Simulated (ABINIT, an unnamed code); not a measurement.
# Excitons of LiBr (P6_3mc): kernels and approximations, part 3 of 3

Aim: the absorption spectrum of LiBr (P6_3mc) with electron-hole interaction, and what each part of the kernel does.

ABINIT 10.8.3 and the unnamed code; LDA and many-body steps on it, plane waves. Known limits of the many-body steps: not at the basis limit; no spin-orbit coupling; coarse k mesh; bindings not settled in the k mesh.

So far. Step 8 (Dielectric constant by perturbation theory): The field response gives a mean ε∞ of 2.85, which the model screening below takes as its input. Step 10 (Empty states on the mesh, 3×3×2 mesh, 26 bands): On this mesh the gap is 5.143 eV.

## (12) Screening cutoff above the file's

Level of this step: Bethe-Salpeter equation on LDA with a scissors shift, plane waves, norm-conserving pseudopotentials (ABINIT).

File run.abi:

```
acell 3*1.0 Angstrom
rprim 
  4.139870978409 -0.000000000002 0.000000000000
  -2.069935489203 3.585233435693 0.000000000000
  0.000000000000 0.000000000000 6.693291490000
ntypat 2
znucl 3 35
natom 4
typat 1 1 2 2
xred 
  0.666666666667 0.333333333333 0.876875240000
  0.333333333333 0.666666666667 0.376875240000
  0.666666666667 0.333333333333 0.498122760000
  0.333333333333 0.666666666667 0.998122760000
pp_dirpath "pseudos"
pseudos "Li.upf, Br.upf"
ecut 33
ngkpt 3 3 2
nshiftk 1
shiftk 0 0 0
kptopt 1
chksymbreak 0
istwfk *1
occopt 1
irdwfk 1
optdriver 99
bs_calctype 1
mbpt_sciss 2.371 eV
bs_loband 5
nband 12
bs_exchange_term 1
bs_coulomb_term 11
bs_coupling 0
bs_algorithm 1
bs_freq_mesh 0 10 0.1 eV
zcut 0.15 eV
ecuteps 10.8
ecutwfn 16.5
inclvkb 2
irdscr 1
indata_prefix "in"
outdata_prefix "out"
tmpdata_prefix "tmp"
```

On the command line:

```bash
> OMP_NUM_THREADS=1 mpirun -n 4 abinit run.abi > log
```

Numbers of over 12 decimals in the logs are rounded to 6 here.

Log:

```text
.Version 10.8.3 of ABINIT. v10.8.2 released Aug 2026.

 Symmetries : space group P6_3 m c (#186); Bravais hP (primitive hexag.)
[... echo of the input left out ...]
== DATASET  1 ==================================================================
-   mpi_nproc: 4, omp_nthreads: 1 (-1 if OMP is not activated)

--- !DatasetInfo
iteration_state: {dtset: 1, }
dimensions: {natom: 4, nkpt: 6, mband: 12, nsppol: 1, nspinor: 1, nspden: 1, mpw: 2178, }
cutoff_energies: {ecut:  16.5, pawecutdg:  -1.0, }
electrons: {nelect:   2.00000000E+01, charge:   0.00000000E+00, occopt:   1.00000000E+00, tsmear:   1.00000000E-02, }

 Exciton: Calculation of dielectric properties by solving the Bethe-Salpeter equation
 in frequency domain and reciprocal space on a transitions basis set.
 Based on a program developed by L. Reining, V. Olevano, F. Sottile,
 S. Albrecht, and G. Onida. Incorporated in ABINIT by M. Giantomassi.

.Using double precision arithmetic ; gwpc =  8

[... cell and pseudopotentials left out ...]
--------------------------------------------------------------------------------

 ==== K-mesh for the wavefunctions ====
 Number of points in the irreducible wedge :     6
[... list of points left out ...]
 Together with 12 symmetry operations and time-reversal symmetry
 yields    18 points in the full Brillouin Zone.

 ==== Q-mesh for the screening function ====
 Number of points in the irreducible wedge :     6
[... list of points left out ...]
 Together with 12 symmetry operations and time-reversal symmetry
 yields    18 points in the full Brillouin Zone.

 vcoul_init : cutoff-mode = AUXILIARY_FUNCTION
 q-points for optical limit:   1
     1)      0.000010    0.000020    0.000030
 setmesh: FFT mesh size selected  =    20x   20x   36
[...]
Number of electrons calculated from density =   19.9899; Expected =   20.0000
 average of density, n =  0.029817
 r_s =    2.0005
 omega_plasma =   16.6568 [eV]

. Writing resonant excitonic Hamiltonian on file out_BSR; file size=   0.00 [Gb].
 Direct diagonalization of the resonant excitonic Hamiltonian, Matrix size= 216
. Using LAPACK sequential version.
 Excitonic eigenvalues in eV up to n=   32
   5.86481   5.88146   5.88165   6.21214   6.21225   7.24777   7.24880   7.26679
   7.26782   7.48093   7.53228   7.53396   7.53979   7.54158   7.59998   7.66864
   7.68133   7.69158   7.69227   7.71702   7.71753   7.80098   7.80104   7.84561
   7.84573   7.92489   7.92850   7.97667   7.97674   7.98394   7.98402   7.99544

 First excitonic eigenvalue=    5.86 [eV]
 Last  excitonic eigenvalue=   11.73 [eV]

 GW  direct gap       7.00  0.00 [eV]
 EXC direct gap       5.86  0.00 [eV]
 EXC binding energy   1.14  0.00 [eV]

 Excitonic eigenvalues up to the GW energy gap [eV]
  1 (  5.86  0.00)
  2 (  5.88  0.00)
  3 (  5.88  0.00)
  4 (  6.21  0.00)
  5 (  6.21  0.00)

 Macroscopic dielectric function:
 omega [eV] <KS_RPA_nlf>  <GW_RPA_nlf>  <BSE>
   0.0000   2.1713   0.0000   1.8635   0.0000   2.0804   0.0000
   0.1000   2.1716   0.0008   1.8636   0.0003   2.0806   0.0006
   0.2000   2.1724   0.0017   1.8639   0.0006   2.0813   0.0013
[...]
0.8000   2.1894   0.0069   1.8704   0.0026   2.0943   0.0053
   0.9000   2.1943   0.0079   1.8722   0.0029   2.0981   0.0060

 Writing KS-RPA macroscopic dielectric function without local fields to file: out_RPA_NLF_MDF
 Writing GW-RPA macroscopic dielectric function without local fields to file: out_GW_NLF_MDF
 Writing EXC Macroscopic dielectric function to file: out_EXC_MDF

== END DATASET(S) ==============================================================
================================================================================

 -outvars: echo values of variables after computation  --------
           etotal      0.0000000000E+00
            nband          12
             nkpt           6
          spgroup         186
 [... the other variables as echoed above ...]

 Calculation completed.
```

The run ended normally, though the input holds a fault or crude settings.

The fault put into this input: screening cutoff above the file's.

## (13) The runs together

```
                       run   mesh  transitions  broadening (eV)  direct gap (eV)  lowest state (eV)  binding (eV)  mesh cell's term (eV)  tallest peak (eV)  height
                  excitons  3×3×2          864             0.15            7.005              5.842         1.163                  1.198               7.20    10.4
triplet (no exchange term)  3×3×2          324             0.15            7.005              5.807         1.198                  1.198                  -       -
       beyond Tamm-Dancoff  3×3×2          324             0.15            7.005              5.850         1.155                  1.198               7.20    8.10
           model screening  3×3×2          864             0.15            7.005                  -             -                  1.184               7.40    8.75
    shifted k mesh (3×3×2)  3×3×2          864             0.15            7.515                  -             -                  1.184              10.60    5.26
```

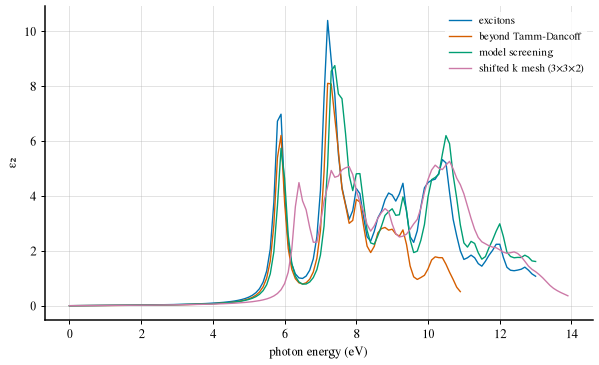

The spectra of the runs.

## (14) Summary of results

```json
{
  "excitons": "lowest state 5.842 eV (not settled in the k mesh)",
  "triplet (no exchange term)": "lowest state 5.807 eV (not settled in the k mesh)",
  "beyond Tamm-Dancoff": "lowest state 5.850 eV (not settled in the k mesh)",
  "model screening": "tallest peak 7.4 eV",
  "shifted k mesh (3×3×2)": "tallest peak 10.6 eV"
}
```

On the 3×3×2 mesh the lowest exciton lies at 5.842 eV, 1.163 eV below the direct gap; one cell of the mesh carries a screened Coulomb term of 1.20 eV by a cubic estimate, rough for this lattice, so this binding is not shown settled. Triplet (no exchange term), against «excitons (3×3×2)»: the lowest state moves by −0.035 eV (keys changed: nband, bs_exchange_term and bs_freq_mesh). Triplets are dark. Beyond Tamm-Dancoff, against «excitons (3×3×2)»: the lowest state moves by +0.008 eV (keys changed: nband, bs_coupling and bs_freq_mesh). Model screening, against «excitons (3×3×2)»: the tallest peak goes from 7.20 eV to 7.40 eV (keys changed: bs_coulomb_term, bs_algorithm, irdscr, mdf_epsinf, irdden, bs_haydock_niter and bs_haydock_tol). Shifted k mesh (3×3×2), against «model screening (3×3×2)»: the tallest peak goes from 7.40 eV to 10.60 eV (keys changed: shiftk, kptopt, bs_freq_mesh and ecuteps). For «beyond Tamm-Dancoff» the program prints the energy to 0.01 eV alone, so further digits and smaller shifts mean nothing. A rigid shift treats all transitions alike. In the G0W0 table the openings from the upper filled bands to the empty bands at the same k run from +2.37 to +2.63 eV (median +2.50), where the shift is +2.37 eV, so peaks stand off by such differences. Lines within a few meV of each other can be one level split by numerical noise, or distinct levels. Screening is static and electronic alone, and only transitions inside the band window count. The 3×3×2 mesh is coarse for this cell, which bears on the long-range parts of exchange and screening. The many-body steps are scalar-relativistic: spin-orbit coupling is not in them.

[Paths, hosts, dates, memory and timing lines, banners, echoed tables and standing remarks are left out of the program output.]

[Logs are printed without paths, hosts, clocks, repeated set-up lines and the standing remarks that a program may print on its own settings, such as how far it seeks lower states.]

[Runs of the session that timed out or met a known fault of the program may be left out.]

[Hosts, paths, dates, database ids (printed as entryN), source tags and the programs' standing remarks are cut or masked in the printed files.]

[G0W0 gaps are taken among the corrected bands and points alone; a level outside them can change the order at an edge.]

[Where the unnamed code stands beside ABINIT at settings called matched, ABINIT's density can come from a denser mesh and the files from another edition; pairs whose starting gaps differed by over 0.03 eV were left out, so agreement reads better than it is.]
